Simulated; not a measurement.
# How many bands does the GW gap of AlBO3 (R-3c) need?, part 2 of 2

How do accuracy and time trade against each other in G0W0 on AlBO3 (R-3c)?

G0W0 on PBE, plane waves, PAW. Known limits of the many-body steps: not at the basis limit.

So far. Step 2 (116 empty bands, screening to 75 eV): The gap on the mesh goes from 5.94 eV to 8.45 eV, a correction of +2.51 eV. Between the two edge states, bare exchange in place of the xc potential would open the gap by 11.64 eV, and correlation takes back 9.13 eV.

## 3. 329 empty bands, screening to 150 eV

Another rung: the empty bands reach about as high as the screening cutoff, so the two stay in balance.

The input, input.yaml:

```yaml
crystal:
  lattice:
    - [2.2319, 1.2885880658, 4.5816666667]
    - [-2.2319, 1.2885880658, 4.5816666667]
    - [0.0, -2.5771761316, 4.5816666667]
  atoms:
    - { symbol: Al, position: [0.0, 0.0, 0.0] }
    - { symbol: Al, position: [0.5, 0.5, 0.5] }
    - { symbol: B, position: [0.25, 0.25, 0.25] }
    - { symbol: B, position: [0.75, 0.75, 0.75] }
    - { symbol: O, position: [0.94098, 0.55902, 0.25] }
    - { symbol: O, position: [0.25, 0.94098, 0.55902] }
    - { symbol: O, position: [0.55902, 0.25, 0.94098] }
    - { symbol: O, position: [0.05902, 0.44098, 0.75] }
    - { symbol: O, position: [0.75, 0.05902, 0.44098] }
    - { symbol: O, position: [0.44098, 0.75, 0.05902] }
kpoints:
  mp_grid: { grid: [4, 4, 4] }
hamiltonian:
  xc: pbe
scf:
  occupations: { method: fixed }
gw:
  n_empty_bands: 329
  ecut_chi: 150.0
  qp_bands: [v3, c3]
  qp_kpoints: band_edges
  screening: { model: contour_deformation }
```

Started as:

```sh
$ dft run input.yaml --threads 3 --pin off --max-ram 64512MiB --backend cuda --events-out ev --progress --plain --runs-dir out --devices 1 --max-vram 24GiB  # rebuilt from the run's record
```

Numbers of over 12 decimals in the logs are rounded to 6 here.

The program printed:

```text
GPUs: using 1 of 1 available (devices: 1).
[...]
GPU FFT provider: cuFFT
GPU libraries: cuBLAS 13.8.1, cuFFT 12.4.0, cuSOLVER 12.3.2
Crystal: 10 atoms, lattice volume = 79.061 Å³
Basis set: ecut = 420 eV, 1539 PW (Γ)
Bands: 34, of which v1, the nominal top of the filled ones, is band 24 counted from 1 (23 counted from 0)
Symmetry: 12 space group operations
[...]
k-points: 13 of 64
[...]
GPU buffer pool allocated for 46656 grid points (all kernels)
[...]
SCF iter   1: F=—  HF=-4803.394005 eV  |F-HF|=—  |Δ(HF+E_count)|=         —  Δρ=1.57e-3  dr2=7.01e-4  ethr=1.77e-3  ⟨swp⟩=5.0  Hψ=1697  notcnv=0  defer=98
[...]
SCF iter   6: F=-4803.397511 eV  HF=-4803.397511 eV  |F-HF|=3.06e-9  |Δ(HF+E_count)|=   2.05e-7  Δρ=3.20e-6  dr2=3.67e-9  ethr=2.08e-10  ⟨swp⟩=11.5  Hψ=1951  notcnv=0
SCF 1 converged in 6 iterations: F = -4803.397511 eV  dr2 = 3.67e-9
[...]
NSCF: frozen V_eff on 13 k-points
[...]
G₀W₀ screening: q 1/13
[... further progress lines ...]
[...]
SCF converged after 6 iterations
Free energy (F): -4803.397511 eV
[...]
Internal energy: -4803.397511 eV  (E = F + TS)
E sigma→0 (E₀):  -4803.397511 eV
Fermi energy:    7.348381 eV
[...]
--- Band table (eV; the first three rows and the last of 13) ---
  k-point 0: bands = [... 20 lower, 6.2581, 6.4878, 7.3484, 7.3484, 13.5255, 13.8639, 15.9306, 18.4098, ... 6 higher]
  k-point 1: bands = [... 20 lower, 6.0600, 6.5585, 6.7964, 7.2195, 13.7573, 14.9910, 15.1854, 17.8873, ... 6 higher]
  k-point 2: bands = [... 20 lower, 5.9482, 5.9482, 7.0561, 7.0561, 14.2732, 14.2732, 16.9312, 16.9312, ... 6 higher]
  k-point 12: bands = [... 20 lower, 6.7007, 6.7007, 6.7007, 6.7007, 13.8603, 13.8603, 16.5906, 16.5906, ... 6 higher]
[...]
0    22      6.4878   -26.1536     4.3847   -20.2853  0.7988     4.9857     5.0042  root
     0    23      7.3484   -27.4452     4.4753   -21.5826  0.8025     5.9465     5.9611  root
     0    24      7.3484   -27.4452     4.4753   -21.5826  0.8025     5.9465     5.9611  root
     0    25     13.5255    -7.8105    -4.4820   -13.5797  0.8385    14.8224    14.8128  root
     0    26     13.8639   -11.0744    -4.1425   -16.5216  0.8477    15.1771    15.1687  root
     0    27     15.9306    -8.8433    -5.1131   -15.6087  0.8202    17.6053    17.5829  root
     1    22      6.5585   -26.5502     4.4593   -20.6139  0.7999     5.0633     5.0815  root
     1    23      6.7964   -26.6758     4.4723   -20.7439  0.7996     5.3193     5.3368  root
[...]
12    24      6.7007   -27.0697     4.4641   -21.1324  0.8032     5.2102     5.2274  root
    12    25     13.8603    -6.8965    -4.7071   -12.8896  0.8434    15.1563    15.1464  root
    12    26     13.8603    -6.8965    -4.7071   -12.8896  0.8434    15.1563    15.1464  root
    12    27     16.5906   -11.5085    -4.6105   -17.7297  0.8310    18.2186    18.2013  root
```

Run time: 15 s. Hardware: 1 × NVIDIA H100 80GB HBM3 (shared by 3 runs) with 3 threads of AMD EPYC 7R13 (Zen 3), shared host; peak memory 1.5 GiB.

Numbers from this step:

| Property | Result |
| --- | --- |
| bands summed | 353 |
| RPA ε∞ on this mesh (eigenvalues) | 2.871, 3.155, 3.155 |
| plane waves in the screening matrix | 333 |
| q-points in the mesh | 64 |
| G0W0 gap on the mesh | 8.560 eV |
| k of the valence top | 0, 0, 0 |
| k of the conduction bottom | 0.25, 0.25, 0.25 |
| starting gap on the mesh | 5.941 eV |
| Z at the valence top | 0.8025 |
| Z at the conduction bottom | 0.8459 |
| least direct G0W0 gap on the computed points | 8.782 eV |

Against the run with 4×4×4 mesh, 116 empty bands, screening to 75 eV, the gap moves by +0.11 eV.

## 4. Changing the frequency model: 4×4×4 mesh, 329 empty bands, screening to 150 eV, plasmon pole

A plasmon pole stands in for the full frequency dependence of the screening; this run shows what that costs in accuracy.

Changes to input.yaml since step 3:

```diff
@@ -27,2 +27,2 @@
   qp_kpoints: band_edges
-  screening: { model: contour_deformation }
+  screening: { model: godby_needs }
```

The program printed:

```text
GPUs: using 1 of 1 available (devices: 1).
[...]
GPU FFT provider: cuFFT
GPU libraries: cuBLAS 13.8.1, cuFFT 12.4.0, cuSOLVER 12.3.2
Crystal: 10 atoms, lattice volume = 79.061 Å³
Basis set: ecut = 420 eV, 1539 PW (Γ)
Bands: 34, of which v1, the nominal top of the filled ones, is band 24 counted from 1 (23 counted from 0)
Symmetry: 12 space group operations
[...]
k-points: 13 of 64
[...]
1    23      6.7964   -26.6758     4.5221   -20.7439  0.8107     5.3768     5.3866  root
[...]
12    24      6.7007   -27.0697     4.5203   -21.1324  0.8133     5.2741     5.2837  root
    12    25     13.8603    -6.8965    -4.6630   -12.8896  0.8511    15.1970    15.1904  root
    12    26     13.8603    -6.8965    -4.6630   -12.8896  0.8511    15.1970    15.1904  root
    12    27     16.5906   -11.5085    -4.5565   -17.7297  0.8402    18.2674    18.2553  root
[key lines of the parts left out:]
SCF converged after 6 iterations
Free energy (F): -4803.397511 eV
Fermi energy:    7.348381 eV
```

The job ended after 27 s (1 × NVIDIA H100 80GB HBM3 (shared by 3 runs) with 3 threads; peak memory 2.1 GiB; 57 s of CPU time).

This step gave:

```
bands summed                                 : 353
plasmon-pole fit frequency                   : 28.93 eV
RPA ε∞ on this mesh (eigenvalues)            : 2.871, 3.155, 3.155
plane waves in the screening matrix          : 333
G0W0 gap on the mesh                         : 8.535 eV
k of the valence top                         : 0, 0, 0
k of the conduction bottom                   : 0.25, 0.25, 0.25
starting gap on the mesh                     : 5.941 eV
least direct G0W0 gap on the computed points : 8.760 eV
```

Against the run with 4×4×4 mesh, 329 empty bands, screening to 150 eV, the gap moves by −0.03 eV.

## 5. Convergence and cost

Times are wall times on 1 × NVIDIA H100 80GB HBM3 (shared by 3 runs) with 3 threads of AMD EPYC 7R13 (Zen 3), shared host, good to a factor of about two.

```csv
mesh,files,frequency,bands summed,cutoff (eV),start (eV),G0W0 (eV),time,host memory (GiB)
4×4×4,default PAW,contour deformation,140,75,5.941,8.447,6.9 s,1.1
4×4×4,default PAW,contour deformation,353,150,5.941,8.560,15 s,1.5
4×4×4,default PAW,plasmon pole,353,150,5.941,8.535,27 s,2.1
```

How the two edges are built up, in eV (the quasiparticle level is the starting level plus Σx plus Σc less Vxc):

```
      run               edge  start      Σx     Σc     Vxc     Z     QP
140 bands        valence top   7.35  -27.45   4.86  -21.58  0.81   6.35
140 bands  conduction bottom  13.29   -7.20  -4.27  -12.98  0.85  14.79
353 bands        valence top   7.35  -27.45   4.48  -21.58  0.80   5.96
353 bands  conduction bottom  13.29   -7.20  -4.55  -12.98  0.85  14.52
```

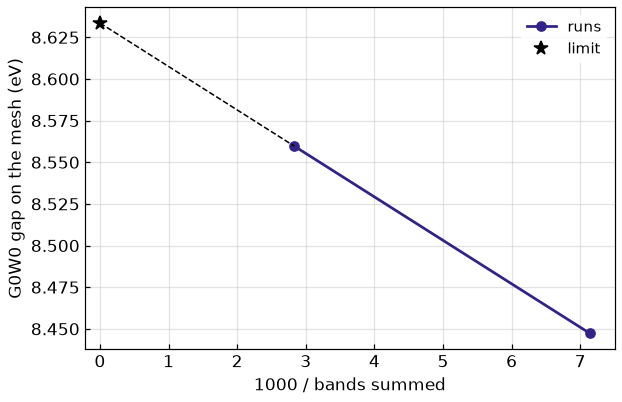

The gap against one over the number of bands; the dashed line carries the two highest rungs to the limit.

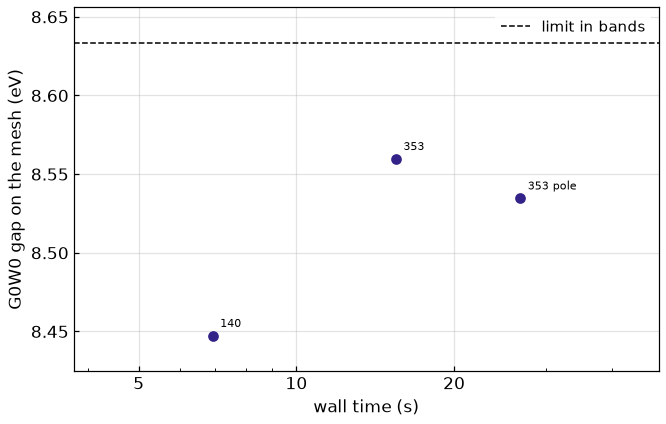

Result against wall time.

## 6. Outcome

| Quantity | Value |
| --- | --- |
| 140 bands, 75 eV | 8.447 eV |
| 353 bands, 150 eV | 8.560 eV |
| estimated limit in bands and cutoff | 8.63 eV |
| mesh and start | 4×4×4, PBE |

In words: A line in one over the bands through the two rungs gives 8.63 eV, +0.07 eV from the top rung; with two points alone it is an unchecked estimate. The rungs stand 0.19 eV (140 bands) and 0.07 eV (353 bands) from it. From 140 to 353 bands the gap moves by +0.11 eV while the time grows 2.2-fold. Σc changes by −0.39 eV at the valence top and −0.27 eV at the conduction bottom, so the levels themselves move more than the gap between them. The plasmon-pole model gives −0.03 eV against contour deformation, 1 % of the correction, and saved no time in this program.

[Paths, hosts, dates, memory and timing lines, banners, echoed tables and standing remarks are left out of the program output.]

[Logs are printed without paths, hosts, clocks, repeated set-up lines and the standing remarks that a program may print on its own settings, such as how far it seeks lower states.]

[Runs of the session that timed out or met a known fault of the program may be left out.]

[Cells called generated may have been cut or substituted from an entry of the Crystallography Open Database or the Materials Project.]

[Hosts, paths, dates, database ids (printed as entryN), source tags and the programs' standing remarks are cut or masked in the printed files.]
